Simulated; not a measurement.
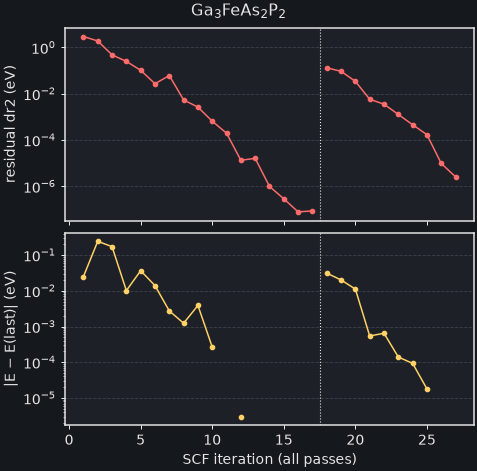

The plot shows the SCF iterations of a calculation: density residual dr2, distance of the Harris–Foulkes energy from its last value in each pass. Each stretch between dotted lines is the SCF of one geometry step of a relaxation. Energy differences below 3 × 10⁻⁶ eV aren't drawn. dr2 is the charge part; the magnetisation has a residual of its own.

Program: an electronic-structure code.

```
crystal:
  lattice:
    - [3.8274385562, 0.0, 0.0]
    - [0.0, 6.6293180421, 0.0]
    - [0.0, -2.2097726808, 6.1608417326]
  atoms:
    - { symbol: Ga, position: [0.0, 0.9892033969, 0.9676101906] }
    - { symbol: Ga, position: [0.5, 0.4892033969, 0.9676101906] }
    - { symbol: Fe, position: [0.0, 0.5069469983, 0.5208409949], spin: 1.87 }
    - { symbol: Ga, position: [0.5, 0.0069469983, 0.5208409949] }
    - { symbol: P, position: [0.0, 0.6320051051, 0.8960153154] }
    - { symbol: P, position: [0.5, 0.1320051051, 0.8960153154] }
    - { symbol: As, position: [0.0, 0.1218444897, 0.3655334691] }
    - { symbol: As, position: [0.5, 0.6218444897, 0.3655334691] }
basis:
  ecutwfc: 420
kpoints:
  mp_grid: { grid: [10, 6, 6] }
hamiltonian:
  xc: pbesol
scf:
  occupations: { method: gaussian, width: 0.1 }
output:
  forces: true
  stress: true
  eigenvalues: true
  populations: true
magnetization:
  spin_polarized: true
relax:
  adjacent_minimum: "off"
  f_tol: 0.015
  max_steps: 60
  cell: { stress_tol: 0.15 }
```

Run as:
```bash
dft run input.yaml --threads 1 --pin off --max-ram 2560MiB --backend cpu --events-out ev --progress --plain --runs-dir out
```

> Was self-consistency reached?

It was still iterating, at step 27, when the time limit ended it. There are 2 passes, of 17 and 10 iterations. In pass 2, the residual is still falling at the last step (down to 2.6 × 10⁻⁶).

The PBEsol cell relaxation behind this (8 atoms in its input) was stopped at its time limit after 4.8 min of wall time on one thread of AMD EPYC 9R45 (Zen 5), with a peak memory of 1.6 GiB. The host was shared, and the program was a development build.
